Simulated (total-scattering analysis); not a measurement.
# Liquid Co₈Ni₅₂Cr₄₁: structure factor

Liquid Co₈Ni₅₂Cr₄₁ at 2030 K, in a periodic box of 900 atoms; classical molecular dynamics, 2NN MEAM potential (Wang, Kwon, Kim and Lee, npj Comput. Mater. 9, 60 (2023)). The density is 7.07 g/cm³. All curves are averages over 8.0 ps. How it was made: 900 atoms placed at random at 7.18 g/cm³, melted at 2940 K for 8 ps, cooled at 200 K/ps. Whether it lies above its melting point isn't tested.

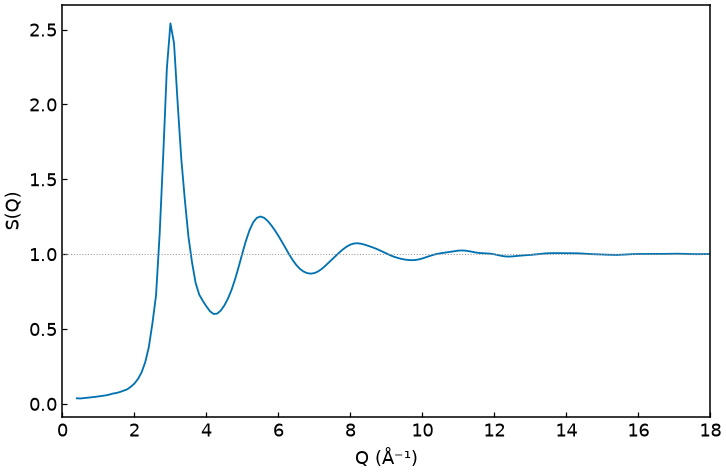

The highest peak, about 2.5, stands at 3.02 Å⁻¹. The neutron curve nearly falls on the X-ray one that is drawn, although some pairs have other weights for each. The nearest neighbours lie 2.45 Å apart, so the product of peak position and distance is 7.4. Close-packed liquid metals have 7.3 to 7.8. Another peak follows at 5.5 Å⁻¹.

Measured cost: 2.3 min on 1 thread of Arm Neoverse V2, shared host (LAMMPS, dynamics of 13869 steps in all, Cr73Co14Ni93, 900 atoms).
